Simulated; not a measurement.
# MgB2 (P6/mmm): phonon-mediated transition temperature

Wanted: λ, ω_log and Tc of MgB2 (P6/mmm). The cell shown first is a relaxed one, from steps not shown here.

Main program and level: unnamed code; DFT PBE, scalar-relativistic, plane waves, PseudoDojo norm-conserving pseudopotentials, in the first sound run; inputs show where later runs differ.

Experimental background.

For MgB2 (polycrystalline pellet sintered at 850 C in Ta tube under Ar), “Heat Capacity of MgB2: Evidence for Moderately Strong Coupling Behavior” (2001, arxiv:cond-mat/0102432) gives, by relaxation calorimetry: superconducting transition temperature (Tc from fit of heat capacity anomaly, sample 2) 37.84 ± 0.05 K.

Report form: the programs' logs are mostly left out.

## 1. The cell after earlier relaxation steps

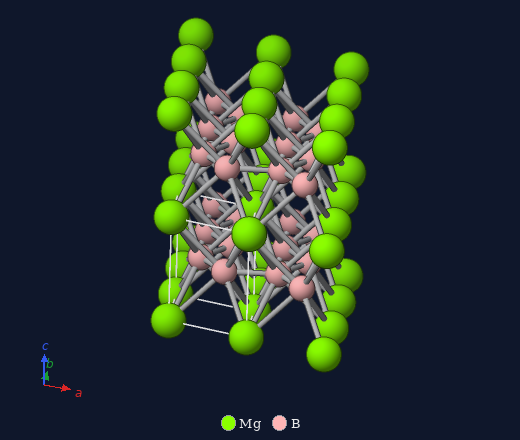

Start, viewed slightly off an axis; magnesium green, boron pink. 2×3×2 cells are drawn. Some periodic images of atoms are drawn too.

Coordinates:

```cif
data_structure
_symmetry_space_group_name_H-M 'P 1'
_symmetry_Int_Tables_number 1
_cell_length_a 3.0776
_cell_length_b 3.0776
_cell_length_c 3.5170
_cell_angle_alpha 90.000
_cell_angle_beta 90.000
_cell_angle_gamma 120.000
_cell_volume 28.85
loop_
_atom_site_label
_atom_site_type_symbol
_atom_site_fract_x
_atom_site_fract_y
_atom_site_fract_z
_atom_site_occupancy
Mg1 Mg 0.00000 0.00000 0.00000 1
B2 B 0.33333 0.66667 0.50000 1
B3 B 0.66667 0.33333 0.50000 1
```

## 2. Coupling and resistivity: PseudoDojo files

The run that gives the couplings also evaluates McMillan's and Allen and Dynes's formulas and, where asked, the Eliashberg equations, over a range of μ*.

Input file input.yaml:

```yaml
crystal:
  lattice:
    - [3.0776282112, 0.0, 0.0]
    - [-1.5388141056, 2.6653042143, 0.0]
    - [0.0, 0.0, 3.5169786476]
  atoms:
    - { symbol: Mg, position: [0.0, 0.0, 0.0] }
    - { symbol: B, position: [0.3333333333, 0.6666666667, 0.5] }
    - { symbol: B, position: [0.6666666667, 0.3333333333, 0.5] }
kpoints:
  mp_grid: { grid: [9, 9, 6] }
hamiltonian:
  xc: pbe
  pseudopotentials: { kind: nc, accuracy: standard }
scf:
  occupations: { method: methfessel_paxton, width: 0.2 }
output:
  eigenvalues: true
phonons:
  method: dfpt
  qmesh: [3, 3, 2]
  temperatures: { t_max: 1000, t_step: 50 }
  qpath:
    path:
      - [[0.0, 0.0, 0.0], [0.5, 0.0, 0.0], [0.33333333, 0.33333333, 0.0], [0.0, 0.0, 0.0], [0.0, 0.0, 0.5], [0.5, 0.0, 0.5], [0.33333333, 0.33333333, 0.5], [0.0, 0.0, 0.5]]
      - [[0.5, 0.0, 0.5], [0.5, 0.0, 0.0]]
      - [[0.33333333, 0.33333333, 0.5], [0.33333333, 0.33333333, 0.0]]
    npoints: 10
  electrical_resistivity:
    mesh: [12, 12, 12]
    temperatures: [20.0, 50.0, 80.0, 100.0, 150.0, 200.0, 273.0, 300.0, 400.0, 500.0, 600.0, 800.0]
  superconductivity: { mesh: [12, 12, 12], eliashberg_equations: false }
```

Launch:

```
> dft run input.yaml --threads 4 --pin off --max-ram 16384MiB --backend cpu --events-out ev --progress --plain --runs-dir out
```

It took 1.9 min on 4 threads of Arm Neoverse V2, shared host; peak memory 1 GiB.

This step gave:

```
volume per atom                                                                : 9.616 Å³
metallic on mesh                                                               : yes
gap on the k-mesh                                                              : 0 eV
zero point energy                                                              : 0.2604 eV/cell
share of imaginary modes in the plain interpolation between solved wavevectors : 0
highest frequency, solved or plainly interpolated                              : 806.7 cm⁻¹
Debye temperature (second moment)                                              : 937 K
resistivity at 300 K                                                           : 7.557 μΩ cm, mean of the axes
coupling constant λ                                                            : 0.8484
density of states at the Fermi level                                           : 0.3433 states/eV a spin and cell
log mean phonon energy ħω_log                                                  : 47.85 meV
transport coupling constant λ_tr                                               : 0.6487, 0.6487, 0.4589 (xx, yy, zz)
Drude plasma energy                                                            : 7.215, 7.215, 6.845 eV (xx, yy, zz)
resistivity times mean free path                                               : 8.592, 8.592, 10.87 × 10⁻¹⁶ Ω m² (xx, yy, zz)
second-moment phonon energy ħω₂                                                : 54.78 meV
```

Transition temperatures:

```tsv
μ*	McMillan Tc (K)	Allen–Dynes Tc (K)
0.08	32.8	34.6
0.1	29.2	30.6
0.12	25.7	26.9
0.13	24	25.1
0.14	22.4	23.3
0.16	19.2	19.9
0.2	13.4	13.9
```

## 3. Coupling and resistivity: finite displacements

Finite displacements in a supercell are the other road to force constants and couplings; here with the base functional.

This step: DFT PBE, scalar-relativistic, plane waves, PAW.

input.yaml: that of step 2 with these lines changed.

```diff
@@ -2,5 +2,5 @@
   lattice:
-    - [3.0776282112, 0.0, 0.0]
-    - [-1.5388141056, 2.6653042143, 0.0]
-    - [0.0, 0.0, 3.5169786476]
+    - [3.0782954015, 0.0, 0.0]
+    - [-1.5391477007, 2.6658820181, 0.0]
+    - [0.0, 0.0, 3.514654203]
   atoms:
@@ -13,3 +13,2 @@
   xc: pbe
-  pseudopotentials: { kind: nc, accuracy: standard }
 scf:
@@ -19,4 +18,4 @@
 phonons:
-  method: dfpt
-  qmesh: [3, 3, 2]
+  method: fd
+  supercell: [3, 3, 2]
   temperatures: { t_max: 1000, t_step: 50 }
```

Elapsed: 86 s, on 4 threads; peak memory 2.9 GiB.

This step gave:

```yaml
volume_per_atom: 9.614 Å³
zero_point_energy: 0.2599 eV/cell
highest_frequency_solved_or_plainly_interpolated: 804.3 cm⁻¹
debye_temperature_second_moment: 935 K
resistivity_at_300_k: 7.599 μΩ cm, mean of the axes
coupling_constant_lambda: 0.8474
density_of_states_at_the_fermi_level: 0.3442 states/eV a spin and cell
log_mean_phonon_energy_omega_log: 47.78 meV
transport_coupling_constant_lambda_tr: 0.6501, 0.6501, 0.461 (xx, yy, zz)
drude_plasma_energy: 7.215, 7.215, 6.843 eV (xx, yy, zz)
resistivity_times_mean_free_path: 8.579, 8.579, 10.85 × 10⁻¹⁶ Ω m² (xx, yy, zz)
second_moment_phonon_energy_omega: 54.70 meV
```

Transition temperatures:

```tsv
μ*	McMillan Tc (K)	Allen–Dynes Tc (K)
0.08	32.7	34.4
0.1	29.1	30.5
0.12	25.6	26.8
0.13	23.9	25
0.14	22.3	23.2
0.16	19.1	19.9
0.2	13.4	13.8
```

## 4. Coupling and resistivity: r2SCAN at its own relaxed cell

The functional sets the lattice constant, the bands and the force constants.

This step: DFT r2SCAN, scalar-relativistic, plane waves, PAW.

input.yaml: that of step 3 with these lines changed.

```diff
@@ -2,5 +2,5 @@
   lattice:
-    - [3.0782954015, 0.0, 0.0]
-    - [-1.5391477007, 2.6658820181, 0.0]
-    - [0.0, 0.0, 3.514654203]
+    - [3.0709399474, 0.0, 0.0]
+    - [-1.5354699737, 2.659512008, 0.0]
+    - [0.0, 0.0, 3.5043744629]
   atoms:
@@ -12,3 +12,3 @@
 hamiltonian:
-  xc: pbe
+  xc: r2scan
 scf:
@@ -18,4 +18,4 @@
 phonons:
-  method: fd
-  supercell: [3, 3, 2]
+  method: dfpt
+  qmesh: [3, 3, 2]
   temperatures: { t_max: 1000, t_step: 50 }
```

Run time: 2.7 min. Hardware: 4 threads; peak memory 0.95 GiB; 10 min of CPU time.

This step gave:

| Property | Result |
| --- | --- |
| volume per atom | 9.540 Å³ |
| zero point energy | 0.2664 eV/cell |
| highest frequency, solved or plainly interpolated | 830.4 cm⁻¹ |
| Debye temperature (second moment) | 958 K |
| resistivity at 300 K | 7.934 μΩ cm, mean of the axes |
| coupling constant λ | 0.9474 |
| density of states at the Fermi level | 0.3186 states/eV a spin and cell |
| log mean phonon energy ħω_log | 46.61 meV |
| transport coupling constant λ_tr | 0.7088, 0.7088, 0.496 (xx, yy, zz) |
| Drude plasma energy | 7.353, 7.353, 6.856 eV (xx, yy, zz) |
| resistivity times mean free path | 8.689, 8.689, 11.27 × 10⁻¹⁶ Ω m² (xx, yy, zz) |
| second-moment phonon energy ħω₂ | 54.28 meV |

Transition temperatures:

```tsv
μ*	McMillan Tc (K)	Allen–Dynes Tc (K)
0.08	38.2	40.7
0.1	34.6	36.6
0.12	31	32.7
0.13	29.3	30.8
0.14	27.6	29
0.16	24.3	25.4
0.2	18.1	18.8
```

The Eliashberg function α²F has structure finer than the step of the table below, so its rows give means over 10 meV, whole bins alone (the curve runs from 0.402 to 103 meV). Peaks (meV: height): α²F 41.4: 0.503, 48.7: 0.678, 64.8: 0.445, 68.8: 0.545, 94.6: 0.640; α²F tr 64.8: 0.414, 68.8: 0.557, 94.6: 0.886.

The Eliashberg function α²F by phonon energy; means over each step:

```tsv
phonon energy (meV)	α²F	α²F tr
10	0.00264	9.9e-4
20	0.0807	0.0291
30	0.169	0.0824
40	0.383	0.155
50	0.498	0.283
60	0.399	0.317
70	0.397	0.384
80	0.221	0.259
90	0.232	0.305
```

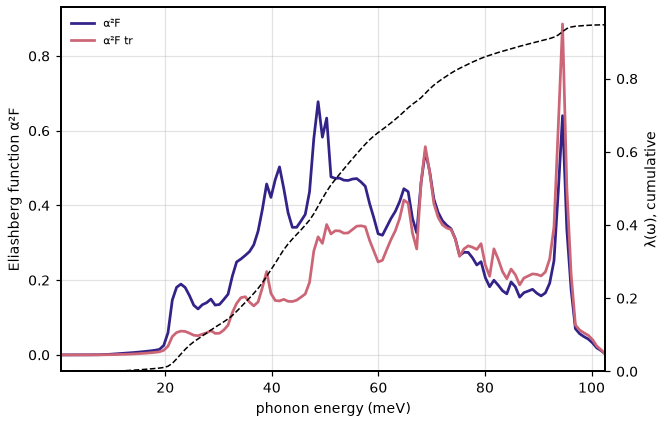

Eliashberg function α²F against phonon energy. The dashed line is the running λ.

The Eliashberg function α²F has structure finer than the step of the table below, so its rows give means over 5 meV, whole bins alone (the curve runs from 0.402 to 103 meV). Peaks (meV: height): α²F 41.4: 0.503, 48.7: 0.678, 64.8: 0.445, 68.8: 0.545, 94.6: 0.640; Mg 39.0: 0.179, 47.9: 0.0664; B 22.9: 0.172, 41.4: 0.433, 48.7: 0.614, 64.8: 0.441, 68.8: 0.541, 94.6: 0.636.

Eliashberg function α²F against phonon energy; means over each step:

```tsv
phonon energy (meV)	α²F	Mg	B
5	1.3e-4	6.5e-5	4.4e-5
10	0.00217	0.00122	9.7e-4
15	0.00764	0.00445	0.00321
20	0.0703	0.0107	0.0596
25	0.153	0.0230	0.130
30	0.149	0.0459	0.103
35	0.269	0.115	0.153
40	0.438	0.112	0.326
45	0.382	0.0476	0.335
50	0.561	0.0528	0.508
55	0.467	0.0358	0.432
60	0.362	0.0119	0.351
65	0.398	0.00381	0.394
70	0.434	0.00281	0.431
75	0.299	0.00158	0.298
80	0.219	8.9e-4	0.218
85	0.174	7.2e-4	0.173
90	0.173	9.1e-4	0.172
95	0.308	0.00168	0.307
100	0.0328	9.5e-5	0.0327
```

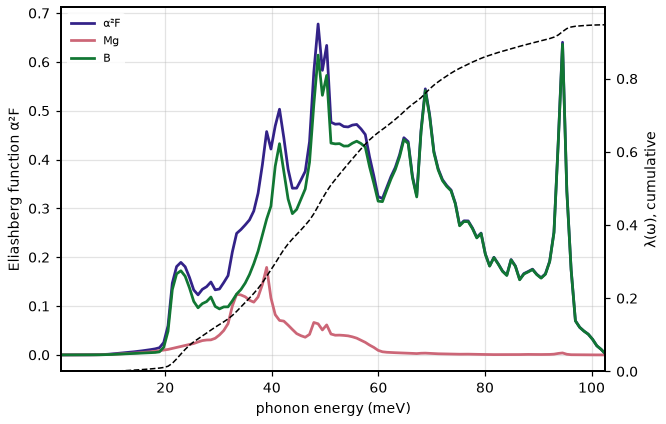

Eliashberg function α²F, plotted against phonon energy. The dashed line is the running λ.

## 5. What came out

```yaml
meshes: q 3×3×2, k 9×9×6, scattering 12×12×12
coupling_constant_lambda: 0.947
log_mean_phonon_energy_omega_log: 46.6 meV
allen_dynes_tc_at_mu_star_0p1: 36.6 K
allen_dynes_tc_at_mu_star_0p13: 30.8 K
```

What this shows: In the last run (r2SCAN, q 3×3×2, k 9×9×6, scattering 12×12×12), with λ = 0.95 and ħω_log = 46.6 meV, Tc at μ* = 0.13 is 29 K by McMillan's formula and 31 K by Allen and Dynes's. Allen and Dynes's formula meets the measured 37.84 K at μ* near 0.09. Raising μ* from 0.10 to 0.16 lowers the Allen–Dynes value from 37 to 25 K. By the run's own test λ is not converged in the fine mesh: it moves by 30 % between the two finest. The run's transport test calls it not converged in the mesh; ρ(300 K) moves by 22 % in the component that moves most. λ of these runs moves by 29 to 30 % between their two finest meshes, and Tc by more, so small gaps between the runs or to the measured value rank nothing. These meshes are coarse. Over the runs, λ takes the values 0.848, 0.847 and 0.947, in the order shown. μ* is a typed number, phonons are harmonic, and spin fluctuations are left out; at μ* = 0.13 McMillan's formula turns 1 % in λ into about 1.9 % in Tc.

Calculation against experiment:

```
                                                   quantity  measured  Allen–Dynes, PBE, q 3×3×2, fine 12×12×12, PseudoDojo files  Allen–Dynes, PBE, q 3×3×2, fine 12×12×12, displacements  Allen–Dynes, r2SCAN, q 3×3×2, fine 12×12×12
superconducting transition temperature (μ* = 0.13) (kelvin)     37.84                                             25.10 (-33.7 %)                                          25.00 (-33.9 %)                              30.80 (-18.6 %)
```

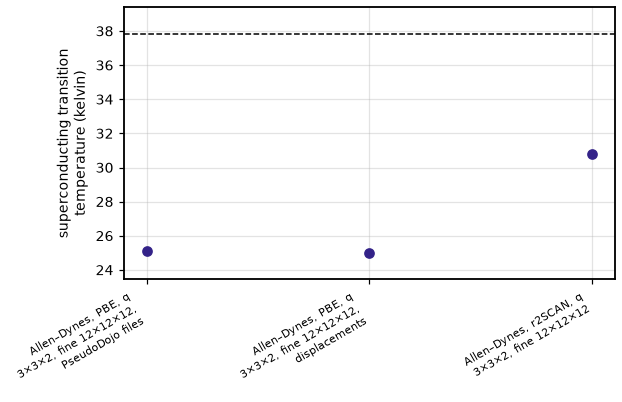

The superconducting transition temperature by level; the dashed line is the measured value.

Measured values from arxiv:cond-mat/0102432 (2001).

Verdict: For the superconducting transition temperature, of the levels listed nearest comes Allen–Dynes, r2SCAN, q 3×3×2, fine 12×12×12 (-18.6 %, fair agreement) and farthest Allen–Dynes, PBE, q 3×3×2, fine 12×12×12, displacements (-33.9 %, a clear miss). Limits of convergence are named above.

[Logs are printed without paths, hosts, clocks, repeated set-up lines and the standing remarks that a program may print on its own settings, such as how far it seeks lower states.]

[Hosts, paths, dates, database ids (printed as entryN), source tags and the programs' standing remarks are cut or masked in the printed files.]
